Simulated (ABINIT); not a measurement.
# BN (P6_3mc): G0W0 in ABINIT against the wavefunction cutoff in GW, part 2 of 2

How does the gap of BN (P6_3mc) converge in the wavefunction cutoff in GW?

ABINIT 10.8.3; PBEsol and many-body steps on it, plane waves. Known limits of the many-body steps: not at the basis limit; coarse k mesh.

So far. Step 2 (Screening, 3×3×2 mesh, 17 bands, screening to 106.1 eV): Local fields lower ε∞ by 4 %. On a Γ-centred mesh this coarse the value itself is usually too large, while a short band sum pulls it down. Step 5 (18 Ha): The gap on the mesh goes from 5.04 eV to 6.90 eV, a correction of +1.86 eV.

The database entry behind the starting cell has ideal inner coordinates that were not refined, so it need not match the best structure at ambient conditions.

### Step 6. Screening, 3×3×2 mesh, 17 bands, screening to 106.1 eV

This step: RPA screening on PBEsol, plane waves, norm-conserving pseudopotentials.

run.abi

```
acell 3*1.0 Angstrom
rprim 
  2.536000000002 -0.000000000000 0.000000000000
  -1.268000000000 2.196240423999 0.000000000000
  0.000000000000 0.000000000000 4.199000000000
ntypat 2
znucl 5 7
natom 4
typat 1 1 2 2
xred 
  0.666666666667 0.333333333333 0.000000000000
  0.333333333333 0.666666666667 0.500000000000
  0.666666666667 0.333333333333 0.375000000000
  0.333333333333 0.666666666667 0.875000000000
pp_dirpath "pseudos"
pseudos "B.upf, N.upf"
ecut 36
ngkpt 3 3 2
nshiftk 1
shiftk 0 0 0
kptopt 1
chksymbreak 0
istwfk *1
occopt 1
irdwfk 1
optdriver 3
nband 17
ecuteps 3.9
inclvkb 2
awtr 1
symchi 1
ecutwfn 27
indata_prefix "in"
outdata_prefix "out"
tmpdata_prefix "tmp"
```

The run is started by

```
$ OMP_NUM_THREADS=1 mpirun -n 4 abinit run.abi > log
```

Output:

```text
.Version 10.8.3 of ABINIT. v10.8.2 released Aug 2026.

 Symmetries : space group P6_3 m c (#186); Bravais hP (primitive hexag.)
[... echo of the input left out ...]
== DATASET  1 ==================================================================
-   mpi_nproc: 4, omp_nthreads: 1 (-1 if OMP is not activated)

--- !DatasetInfo
iteration_state: {dtset: 1, }
dimensions: {natom: 4, nkpt: 6, mband: 17, nsppol: 1, nspinor: 1, nspden: 1, mpw: 1099, }
cutoff_energies: {ecut:  27.0, pawecutdg:  -1.0, }
[...]
--------------------------------------------------------------------------------
[... chi0 elements left out ...]
 For q-point:  0.000010 0.000020 0.000030
  dielectric constant =   5.1178
  dielectric constant without local fields =   5.3191

  Average fulfillment of the sum rule on Im[epsilon] for q-point    1 :     24.49  [%]
[... wings left out ...]
  q-point number  2        q = ( 0.333333, 0.000000, 0.000000) [r.l.u.]
--------------------------------------------------------------------------------
[... chi0 elements left out ...]
  Average fulfillment of the sum rule on Im[epsilon] for q-point    2 :     36.24  [%]

 [... 4 further q-points ...]
```

Wall time 3 s (4 MPI ranks of Arm Neoverse N1, shared host); peak memory 0.21 GiB; 12 s of CPU time.

This step gave:

| Property | Result |
| --- | --- |
| ε∞ with local fields, on this mesh, along the program's q direction | 5.118 |
| the same without local fields | 5.319 |
| plasma frequency | 30.71 eV |
| plane waves in the screening matrix | 55 |

### Step 7. 27 Ha

This step: G0W0 on PBEsol, plane waves, norm-conserving pseudopotentials.

run.abi, as its differences from that of step 6:

```diff
@@ -25,8 +25,17 @@
 irdwfk 1
-optdriver 3
+optdriver 4
 nband 17
+gwcalctyp 0
+ecutsigx 27
+symsigma 1
+nkptgw 2
+kptgw 
+  0.0000000000 0.0000000000 0.0000000000
+  0.3333333333 0.3333333333 0.0000000000
+bdgw 
+  7 10
+  7 11
 ecuteps 3.9
-inclvkb 2
-awtr 1
-symchi 1
+irdscr 1
+ppmodel 1
 ecutwfn 27
```

Output:

```text
.Version 10.8.3 of ABINIT. v10.8.2 released Aug 2026.

 Symmetries : space group P6_3 m c (#186); Bravais hP (primitive hexag.)
[... echo of the input left out ...]
== DATASET  1 ==================================================================
-   mpi_nproc: 4, omp_nthreads: 1 (-1 if OMP is not activated)

--- !DatasetInfo
iteration_state: {dtset: 1, }
dimensions: {natom: 4, nkpt: 6, mband: 17, nsppol: 1, nspinor: 1, nspden: 1, mpw: 1099, }
cutoff_energies: {ecut:  27.0, pawecutdg:  -1.0, }
[...]
Band     E0 <VxcDFT>   SigX SigC(E0)      Z dSigC/dE  Sig(E)    E-E0       E
[...]
10  22.069 -15.754  -7.522  -4.228   0.829  -0.206 -12.435   3.319  25.388
       11  22.069 -15.754  -7.522  -4.228   0.829  -0.206 -12.435   3.319  25.388

== END DATASET(S) ==============================================================
================================================================================

 -outvars: echo values of variables after computation  --------
           etotal      0.0000000000E+00
            nband          17
             nkpt           6
          spgroup         186
 [... the other variables as echoed above ...]

 Calculation completed.
```

Elapsed: 2.8 s, on 4 MPI ranks; peak memory 0.07 GiB.

Numbers from this step:

| Property | Result |
| --- | --- |
| G0W0 gap on the points computed | 6.933 eV |
| starting gap on the mesh | 5.041 eV |
| k of the valence top | 0, 0, 0 |
| k of the conduction bottom | 0.3333, 0.3333, 0 |
| least direct G0W0 gap on the computed points | 10.96 eV |

Against the run before, the gap moves by +0.030 eV.

### Step 8. Screening, 3×3×2 mesh, 17 bands, screening to 106.1 eV

This step: RPA screening on PBEsol, plane waves, norm-conserving pseudopotentials.

run.abi, as its differences from that of step 7:

```diff
@@ -25,18 +25,8 @@
 irdwfk 1
-optdriver 4
+optdriver 3
 nband 17
-gwcalctyp 0
-ecutsigx 27
-symsigma 1
-nkptgw 2
-kptgw 
-  0.0000000000 0.0000000000 0.0000000000
-  0.3333333333 0.3333333333 0.0000000000
-bdgw 
-  7 10
-  7 11
 ecuteps 3.9
-irdscr 1
-ppmodel 1
-ecutwfn 27
+inclvkb 2
+awtr 1
+symchi 1
 indata_prefix "in"
```

Output:

```text
.Version 10.8.3 of ABINIT. v10.8.2 released Aug 2026.

 Symmetries : space group P6_3 m c (#186); Bravais hP (primitive hexag.)
[... echo of the input left out ...]
== DATASET  1 ==================================================================
-   mpi_nproc: 4, omp_nthreads: 1 (-1 if OMP is not activated)

--- !DatasetInfo
iteration_state: {dtset: 1, }
dimensions: {natom: 4, nkpt: 6, mband: 17, nsppol: 1, nspinor: 1, nspden: 1, mpw: 1677, }
cutoff_energies: {ecut:  36.0, pawecutdg:  -1.0, }
[...]
--------------------------------------------------------------------------------
[... chi0 elements left out ...]
 For q-point:  0.000010 0.000020 0.000030
  dielectric constant =   5.1137
  dielectric constant without local fields =   5.3149

  Average fulfillment of the sum rule on Im[epsilon] for q-point    1 :     24.49  [%]
[... wings left out ...]
  q-point number  2        q = ( 0.333333, 0.000000, 0.000000) [r.l.u.]
--------------------------------------------------------------------------------
[... chi0 elements left out ...]
  Average fulfillment of the sum rule on Im[epsilon] for q-point    2 :     36.24  [%]

 [... 4 further q-points ...]
```

The job ended after 3.1 s (4 MPI ranks; peak memory 0.27 GiB; 12 s of CPU time).

This step gave:

```yaml
eps_infinity_with_local_fields_on_this_mesh_along_the_program_s_q_direction: 5.114
the_same_without_local_fields: 5.315
plasma_frequency: 30.71 eV
plane_waves_in_the_screening_matrix: 55
```

### Step 9. 36 Ha

This step: G0W0 on PBEsol, plane waves, norm-conserving pseudopotentials.

run.abi, as its differences from that of step 8:

```diff
@@ -25,8 +25,17 @@
 irdwfk 1
-optdriver 3
+optdriver 4
 nband 17
+gwcalctyp 0
+ecutsigx 36
+symsigma 1
+nkptgw 2
+kptgw 
+  0.0000000000 0.0000000000 0.0000000000
+  0.3333333333 0.3333333333 0.0000000000
+bdgw 
+  7 10
+  7 11
 ecuteps 3.9
-inclvkb 2
-awtr 1
-symchi 1
+irdscr 1
+ppmodel 1
 indata_prefix "in"
```

Output:

```text
.Version 10.8.3 of ABINIT. v10.8.2 released Aug 2026.

 Symmetries : space group P6_3 m c (#186); Bravais hP (primitive hexag.)
[... echo of the input left out ...]
== DATASET  1 ==================================================================
-   mpi_nproc: 4, omp_nthreads: 1 (-1 if OMP is not activated)

--- !DatasetInfo
iteration_state: {dtset: 1, }
dimensions: {natom: 4, nkpt: 6, mband: 17, nsppol: 1, nspinor: 1, nspden: 1, mpw: 1677, }
cutoff_energies: {ecut:  36.0, pawecutdg:  -1.0, }
[...]
Band     E0 <VxcDFT>   SigX SigC(E0)      Z dSigC/dE  Sig(E)    E-E0       E
[...]
10  22.069 -15.753  -7.525  -4.228   0.829  -0.207 -12.437   3.315  25.384
       11  22.069 -15.753  -7.525  -4.228   0.829  -0.207 -12.437   3.316  25.385

== END DATASET(S) ==============================================================
================================================================================

 -outvars: echo values of variables after computation  --------
           etotal      0.0000000000E+00
            nband          17
             nkpt           6
          spgroup         186
 [... the other variables as echoed above ...]

 Calculation completed.
```

Wall time 3.1 s (4 MPI ranks); peak memory 0.24 GiB; 12 s of CPU time.

Numbers from this step:

```yaml
g0w0_gap_on_the_points_computed: 6.938 eV
starting_gap_on_the_mesh: 5.041 eV
k_of_the_valence_top: 0, 0, 0
k_of_the_conduction_bottom: 0.3333, 0.3333, 0
least_direct_g0w0_gap_on_the_computed_points: 10.97 eV
```

Against the run before, the gap moves by +0.005 eV.

### Step 10. The runs together

Times are wall times on 4 MPI ranks of Arm Neoverse N1, shared host, good to a factor of about two. A run's time includes the screening step that it read.

| run | mesh | bands | screening cutoff (eV) | DFT gap (eV) | gap on the mesh (eV) | direct (eV) | ε∞ used | time |
| --- | --- | --- | --- | --- | --- | --- | --- | --- |
| 10.8 Ha | 3×3×2 | 17 | 106.1 | 5.041 | 6.850 | 10.875 | 5.27 | 5.2 s |
| 18 Ha | 3×3×2 | 17 | 106.1 | 5.041 | 6.903 | 10.936 | 5.14 | 5.3 s |
| 27 Ha | 3×3×2 | 17 | 106.1 | 5.041 | 6.933 | 10.961 | 5.12 | 5.8 s |
| 36 Ha | 3×3×2 | 17 | 106.1 | 5.041 | 6.938 | 10.967 | 5.11 | 6.2 s |

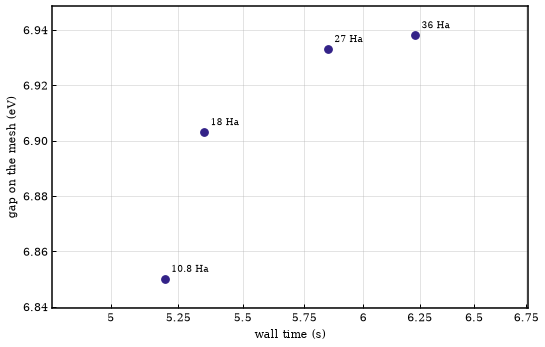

Result against wall time.

### Step 11. What came out

```yaml
10p8_ha: 6.850 eV
18_ha: 6.903 eV
27_ha: 6.933 eV
36_ha: 6.938 eV
known_limits: not at the basis limit; coarse k mesh
```

What this shows: The setting moved: wavefunction cutoff in GW. From 10.8 Ha to 36 Ha the gap moves by +0.09 eV. It holds to 0.03 eV from 27 Ha on. Bands and screening cutoff are coupled, so a series along one setting does not show full convergence. The exchange cutoff follows the wavefunction cutoff here. Bands and cutoff are finite, so the gap is not at the basis limit. The miss can reach some tenths of an eV and take either sign; the mesh is an error of its own. In the G0W0 runs levels were corrected at 2 k points alone, so a gap called «on the mesh» is the least over those, and an edge elsewhere would be missed. The 3×3×2 mesh is coarse for this cell, which bears on the long-range parts of exchange and screening.

[Paths, hosts, dates, memory and timing lines, banners, echoed tables and standing remarks are left out of the program output.]

[Logs are printed without paths, hosts, clocks, repeated set-up lines and the standing remarks that a program may print on its own settings, such as how far it seeks lower states.]

[Runs of the session that timed out or met a known fault of the program may be left out.]

[Hosts, paths, dates, database ids (printed as entryN), source tags and the programs' standing remarks are cut or masked in the printed files.]

[G0W0 gaps are taken among the corrected bands and points alone; a level outside them can change the order at an edge.]

[Where the unnamed code stands beside ABINIT at settings called matched, ABINIT's density can come from a denser mesh and the files from another edition; pairs whose starting gaps differed by over 0.03 eV were left out, so agreement reads better than it is.]
